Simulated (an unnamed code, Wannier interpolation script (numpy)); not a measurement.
# Fe: Hall response under strain, part 2 of 2

How sensitive is the Hall response of Fe to the lattice?

unnamed code; PBEsol, plane waves, spinors with spin–orbit coupling; Wannier interpolation.

So far. Step 4 (Interpolation on dense meshes): On the meshes from coarse to fine the spin Hall component z:xy at 300 K reads -253, -300 and -275 (hbar/e) S/cm. The last step changes it by about 9 %. Step 5 (The state with spin–orbit coupling, the unnamed code): The run ends ferromagnetic, in the typed pattern.

### 6. Wannier functions

Level of this step: PBEsol plane-wave DFT on spinors with spin-orbit coupling, norm-conserving fully relativistic potentials; Wannier functions (unnamed code).

The Wannier step is made anew for this run.

Trial orbitals: Fe 4s, Fe 4p and Fe 3d (36 spinor functions). The windows are counted from the Fermi energy of the run before: outer to 48.0 eV above it, frozen to 3.0 eV.

Input file input.yaml:

```yaml
crystal:
  lattice:
    - [1.66706105, -1.69271333, 0.0]
    - [1.66706105, 1.69271333, 0.0]
    - [0.0, 0.0, 3.85809138]
  atoms:
    - { symbol: Fe, position: [0.5, 0.5, 0.5], spin: 2.8, spin_axis: [0.0, 0.0, 1.0] }
    - { symbol: Fe, position: [0.0, 0.0, 0.0], spin: 2.8, spin_axis: [0.0, 0.0, 1.0] }
kpoints:
  mp_grid: { grid: [9, 9, 6] }
scf:
  occupations: { method: fermi_dirac, width: 0.05 }
  n_extra_bands: 22
  max_iter: 120
hamiltonian:
  xc: pbesol
  pseudopotentials: { kind: nc_fr }
magnetization:
  noncollinear: true
  spin_orbit: true
basis:
  ecutwfc: 980.0
checkpoint:
  read: ck
  post_process_only: true
output:
  wannier:
    kmesh: [6, 6, 4]
    projections:
      - { species: Fe, l: s, shell: 4 }
      - { species: Fe, l: p, shell: 4 }
      - { species: Fe, l: d, shell: 3 }
    seedname: w
    disentanglement: { window: [10.41, 67.46], frozen_window: [10.41, 22.46] }
```

Started as:

```bash
$ dft run input.yaml --threads 2 --pin off --max-ram 5120MiB --backend cpu --events-out ev --progress --plain --runs-dir out
```

Numbers of over 12 decimals in the logs are rounded to 6 here.

The program printed:

```text
[...]
Fe: the file doesn't list 4p, so it is added from the neutral free atom
[...]
Crystal: 2 atoms, lattice volume = 21.774 Å³
Basis set: ecut = 980 eV, 1503 PW (Γ)
Bands: 54, of which v1, the nominal top of the filled ones, is band 32 counted from 1 (31 counted from 0)
Symmetry: 8 space group operations + 8 with time reversal
[...]
k-points: 100 of 486 (time reversal used)
[...]
--- Band table (eV; the first three rows and the last of 100) ---
  k-point 0: bands = [... 28 lower, 19.1042, 19.3966, 19.4955, 19.7178, 19.8507, 20.1276, 20.1502, 20.4002, ... 18 higher]
  k-point 1: bands = [... 28 lower, 19.0585, 19.0847, 19.2223, 19.3131, 19.7150, 19.8524, 19.9521, 19.9785, ... 18 higher]
  k-point 2: bands = [... 28 lower, 18.7226, 18.7696, 18.8709, 18.9422, 18.9732, 19.4857, 20.2342, 20.3410, ... 18 higher]
  k-point 99: bands = [... 28 lower, 18.3047, 18.3047, 19.9849, 19.9849, 20.6246, 20.6246, 22.2076, 22.2076, ... 18 higher]
[key lines of the parts left out:]
Magnetization: |M| = 4.6254 μB,  M = (+0.0000, +0.0000, +4.6254) μB
Free energy (F): -6813.229116 eV
Fermi energy:    19.459634 eV
```

Wall time 3.8 min (2 threads of Arm Neoverse V2, shared host); peak memory 0.99 GiB.

The run warns that some states missed the solver's threshold; the test on the path below shows whether that reached the model.

The run wrote the overlaps, projections and energies for the next step.

### 7. Berry-phase sums

The script again builds its own model from the overlaps and sums it.

Input file berry.in:

```
seed = w
model = projections
fermi_energy = 19.45963
temperature = 300
threads = 2
electrons = 16
moments = 0.000 0.000 2.302  0.000 0.000 2.302
meshes = 12 12 8  30 30 20  42 42 28
reduce_mesh = true
outer_window = 10.41 67.18
frozen_window = 10.41 22.46
subspace_iterations = 15
spread_steps = 150
start = atomic
broadening = 0.2
plane = -0.5 -0.5 -0.0  1 0 0  0 1 0
plane_points = 61
node_window = 0.2
node_mesh = 14
tight_binding_limit = true
bands_file = bands.tsv
path = 0 0 0  -0.5 0.5 0  -0.30577427 0.69422573 -0  0.30577427 0.30577427 1  -0 0 1  -0.31525701 0.31525701 1
check_window = 1.5
```

Started as:

```bash
$ python berry.py berry.in
```

The program printed:

```text
Wannier interpolation of Berry-phase quantities

 bands 84, functions 36, k-points 144 (6 6 4), neighbours 8
 states in the outer window: 52 to 67; frozen: 20 to 24
 subspace: Omega_I = 21.2659 A^2 after 15 iterations; least singular value of the projections 6.29e-02; spread descent 19 steps; share on the trial orbitals 0.9904
 total spread 34.6029 A^2
   n      centre (A)                     spread (A^2)
   1    1.6671    0.0000    1.9290     1.3791
   2    1.6671    0.0000    1.9290     1.4202
   3    0.0000    0.0000    0.0000     1.3791
   4    0.0000    0.0000    0.0000     1.4202
   5    1.6671    0.0000    1.9290     1.5490
   6    1.6671    0.0000    1.9290     1.6202
[...]
sums are averaged over 8 operations of the point group (4 with time reversal)
 Fermi level of the model for 16 electrons at 300 K: 19.4645 eV (+5 meV from the typed one)

 bands on the path within 1.5 eV of the Fermi level: miss against the run's own, r.m.s. 14.5 meV, largest 137 meV (1298 levels)
 model ready after 14 s

 anomalous Hall conductivity at the Fermi level (S/cm)
   mesh            T = 0: yz          zx          xy    |  T: yz          zx          xy       seconds   points summed
   12   12    8          0.0         0.0     -1198.6  |         0.0         0.0     -1656.4       1.7      1152
   30   30   20          0.0         0.0     -1442.3  |         0.0         0.0     -1403.9       5.4      3888
   42   42   28          0.0         0.0     -1819.9  |         0.0         0.0     -1648.9      12.3      9216
 mesh 12 12 8: spin Hall z:xy x:yz y:zx    -579.5     770.7     389.7; orbital    1594.3    1497.1    1562.1; Nernst   0.000   0.000  -5.669
 mesh 30 30 20: spin Hall z:xy x:yz y:zx    -551.4    2132.3     454.6; orbital    1711.7    1385.1    1778.9; Nernst   0.000   0.000  -2.834
 mesh 42 42 28: spin Hall z:xy x:yz y:zx    -481.9    1648.8     243.0; orbital    1636.8     991.9    1591.2; Nernst   0.000   0.000  -4.591
 without the off-diagonal position elements, mesh 30 30 20, at T:         0.0         0.0     -1399.1
 largest part removed by the averaging on the shifted mesh 12 12 8 (noise of model and mesh): ahc 295, shc 763, ohc 413

 at the Fermi level, T = 300 K: states below 16.004, density of states 1.724 /eV a cell
 anomalous Nernst conductivity yz zx xy (A/(m K)):     0.000     0.000    -4.591
 plasma energies xx yy zz (eV):    6.431    6.485    6.060
 spin moment of the model (muB):    0.000    0.000    4.613
 orbital moment about the atoms (muB):   0.0000   0.0000   0.1105
 spin Hall conductivity ((hbar/e) S/cm); rows current, columns field
   x         0.0        0.0        0.0
             0.0        0.0     1648.8
             0.0     -189.1        0.0
   y         0.0        0.0    -1304.9
             0.0        0.0        0.0
           243.0        0.0        0.0
   z         0.0     -481.9        0.0
           435.0        0.0        0.0
             0.0        0.0        0.0
 orbital (atom-centred) Hall conductivity ((hbar/e) S/cm); rows current, columns field
   x         0.0        0.0        0.0
             0.0        0.0      991.9
             0.0    -1610.2        0.0
   y         0.0        0.0    -1041.9
             0.0        0.0        0.0
          1591.2        0.0        0.0
   z         0.0     1636.8        0.0
         -1696.7        0.0        0.0
             0.0        0.0        0.0
[...]
curvature map on 61 x 61 points: largest |Omega| x y z (A^2)        0.0        0.0      239.6

 touching points of neighbouring bands within 0.2 eV: 40 found (6 s; the search isn't exhaustive)
    k (fractional)              lower band  E-EF (eV)  Chern number
   0.0090  -0.4908  -0.4902       16       0.080 line or unresolved
  -0.4908   0.0090  -0.4902       16       0.080 line or unresolved
  -0.4904   0.3168   0.5000       15       0.037 line or unresolved
   0.3168  -0.4904   0.5000       15       0.037 line or unresolved
   0.1529   0.0591  -0.0420       16      -0.129 line or unresolved
   0.0591   0.1529  -0.0420       16      -0.129 line or unresolved
   0.3727   0.3669   0.2209       15       0.134 line or unresolved
   0.0795  -0.4883  -0.5000       15       0.008 line or unresolved
  -0.4883   0.0795   0.5000       15       0.008 line or unresolved
  -0.4872   0.3578  -0.0388       13      -0.188 line or unresolved
   0.3578  -0.4872  -0.0388       13      -0.188 line or unresolved
  -0.4913   0.0173   0.4471       15      -0.016 line or unresolved
   0.0173  -0.4913   0.4471       15      -0.016 line or unresolved
   0.0774   0.0068  -0.2627       17       0.125 line or unresolved
   0.0068   0.0774  -0.2627       17       0.125 line or unresolved
  -0.4906   0.3626   0.0983       13      -0.005 line or unresolved
   0.3626  -0.4906   0.0983       13      -0.005 line or unresolved
  -0.0650   0.0814  -0.0584       16       0.096 line or unresolved
   0.0814  -0.0650  -0.0584       16       0.096 line or unresolved
  -0.4906   0.0236  -0.4142       15      -0.145 line or unresolved
   0.0236  -0.4906  -0.4142       15      -0.145 line or unresolved
   0.4593   0.0102  -0.5000       15       0.004 line or unresolved
   0.0102   0.4593  -0.5000       15       0.004 line or unresolved
  -0.4845  -0.2054   0.4504       14      -0.083 line or unresolved
  -0.2054  -0.4845   0.4504       14      -0.083 line or unresolved
   0.2964  -0.4127   0.2304       15      -0.090 line or unresolved
  -0.4127   0.2964   0.2304       15      -0.090 line or unresolved
  -0.3465  -0.3465   0.0122       15       0.164 line or unresolved
   0.0423   0.1518  -0.0139       16      -0.121 line or unresolved
   0.1518   0.0423  -0.0139       16      -0.121 line or unresolved
  -0.1439  -0.1173   0.0747       16      -0.152 line or unresolved
   0.0798  -0.0614   0.3729       17      -0.196 line or unresolved
  -0.0614   0.0798   0.3729       17      -0.196 line or unresolved
  -0.1309   0.1581  -0.1311       16      -0.173 line or unresolved
   0.1581  -0.1309  -0.1311       16      -0.173 line or unresolved
  -0.1291   0.0806   0.0831       16      -0.076 line or unresolved
   0.0806  -0.1291   0.0831       16      -0.076 line or unresolved
   0.4514  -0.3391  -0.2770       15       0.077 line or unresolved
  -0.3391   0.4514  -0.2770       15       0.077 line or unresolved
   0.4383  -0.2109   0.3913       14      -0.182 line or unresolved

 done after 49 s
```

Run time: 50 s. Hardware: 2 threads; peak memory 0.66 GiB; 74 s of CPU time.

The model follows the run's bands within 1.5 eV of the Fermi energy to 15 meV r.m.s. and 137 meV at worst, inside the 50 and 400 meV that were set as limits.

On the meshes from coarse to fine the Hall conductivity along the spin axis at 300 K reads -1656, -1404 and -1649 S/cm. The last step changes it by about 15 %, so the sum is not converged.

On the meshes from coarse to fine the spin Hall component z:xy at 300 K reads -580, -551 and -482 (hbar/e) S/cm. The last step changes it by about 14 %, so the sum is not converged.

### 8. The other members

The remaining members follow the same steps, on meshes that follow the cell. Their meshes and the values on the three meshes of the zone sum are listed; a run whose values don't stand shows the reason.

```
                 run  SCF mesh  Wannier mesh  finest sum  net moment (μB)  Hall value where the run is magnetic, else spin Hall, on the three meshes
 axial strain +0.020     9×9×6         6×6×4    42×42×28             4.61                                                         -742, -1281, -1410
volume strain -0.060     9×9×6         6×6×4    42×42×28             2.14                                                        -1870, -2294, -1428
 axial strain -0.020     9×9×6         6×6×4    42×42×28             4.59                                                        -1054, -1445, -1297
```

### 9. The runs together

```
                 run  Hall conductivity along the spin axis (S/cm)  spin Hall conductivity ((hbar/e) S/cm)  miss along the path near the Fermi energy, r.m.s. (eV)  core-minutes
          unstrained                                         -1432                                    -275                                                  0.0144            29
 axial strain +0.040                                         -1649                                    -482                                                  0.0145            12
 axial strain +0.020                                         -1410                                    -332                                                  0.0153            19
volume strain -0.060                                         -1428                                     231                                                  0.0141            12
 axial strain -0.020                                         -1297                                    -175                                                  0.0120            20
```

The runs together. The anomalous Hall conductivity by shift of the Fermi energy, zero at the neutral filling:

```
shift of the Fermi energy (eV)  unstrained (S/cm)  axial strain +0.040 (S/cm)  axial strain +0.020 (S/cm)  volume strain -0.060 (S/cm)  axial strain -0.020 (S/cm)
                         -1.50               -539                        29.5                       -76.2                          103                        -390
                         -1.25                324                         146                         279                         -323                         316
                         -1.00               -613                        -716                        -701                        -1597                        -561
                         -0.75               -589                       -1515                       -1022                         -239                        -537
                         -0.50              -1278                       -1179                       -1450                         -271                       -1868
                         -0.25              -1452                        -801                       -1100                         -523                       -1532
                          0.00              -1432                       -1649                       -1410                        -1429                       -1297
                          0.25               -864                        -954                        -962                        -1037                        -871
                          0.50               -759                        -606                        -667                        -1021                        -636
                          0.75               -557                        -479                        -510                         -645                        -523
                          1.00               -245                        -320                        -340                         -262                        -316
                          1.25               -216                        -388                        -312                          -63                        -216
                          1.50               -650                        -719                        -678                         1148                        -607
```

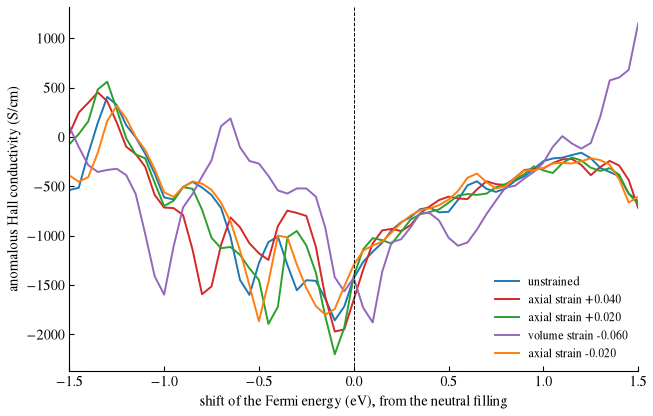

Anomalous Hall conductivity, plotted against shift of the Fermi energy.

### 10. Results

- Hall conductivity along the spin axis, unstrained: -1432 S/cm
- Hall conductivity along the spin axis, axial strain +0.040: -1649 S/cm, in doubt
- Hall conductivity along the spin axis, axial strain +0.020: -1410 S/cm
- Hall conductivity along the spin axis, volume strain -0.060: -1428 S/cm, in doubt
- Hall conductivity along the spin axis, axial strain -0.020: -1297 S/cm, in doubt

What this shows: The Hall conductivity along the spin axis spans -1649 to -1297, but some of these values are in doubt, so no trend is shown. Atoms moved with the cell and were not relaxed. In doubt for unstrained: the spin Hall value (on the coarsest mesh the averaging over the point group removed a part that isn't small against it). In doubt for axial strain +0.040: the Hall value (not converged in the mesh) and the spin Hall value (not converged in the mesh; on the coarsest mesh the averaging over the point group removed a part that isn't small against it). In doubt for axial strain +0.020: the spin Hall value (on the coarsest mesh the averaging over the point group removed a part that isn't small against it). In doubt for volume strain -0.060: the Hall value (not converged in the mesh) and the spin Hall value (not converged in the mesh; on the coarsest mesh the averaging over the point group removed a part that isn't small against it). In doubt for axial strain -0.020: the Hall value (not converged in the mesh) and the spin Hall value (not converged in the mesh; on the coarsest mesh the averaging over the point group removed a part that isn't small against it). The net moments of the self-consistent runs, an atom, are 2.32 μB (unstrained), 2.31 μB (axial strain +0.040), 2.31 μB (axial strain +0.020), 1.07 μB (volume strain -0.060) and 2.29 μB (axial strain -0.020). The last mesh step of the sums reaches 865 S/cm, and differences under that aren't resolved. The key l_leaves_out is set in some of the runs alone, so the orbital Hall values in their logs rest on different operators. Some of the Wannier steps also ran the program's own minimisation, which adds to their cost and isn't used in the sums. The runs did not all end in the same magnetic state: ferromagnetic (unstrained), ferromagnetic (axial strain +0.040), ferromagnetic (axial strain +0.020), weakly magnetic (volume strain -0.060) and ferromagnetic (axial strain -0.020). Axial strain changes the main axis by the stated share at fixed volume. Only the intrinsic part is computed; wherever there are carriers, scattering adds side-jump and skew parts of either sign. This is not the structure that the element takes at ambient conditions.

[Logs and program files are shortened in this print: banners, set-up blocks, solver, clock and traceback lines can be left out without a mark of their own.]

[Logs are printed without paths, hosts, clocks, repeated set-up lines and the standing remarks that a program may print on its own settings, such as how far it seeks lower states.]

[Hosts, paths, dates, database ids (printed as entryN), source tags and the programs' standing remarks are cut or masked in the printed files.]

[Where a cell is said to come from a database of computed structures, the database is the Materials Project.]

[Lattice constants of own cells that a recipe calls measured were typed without a cited source.]
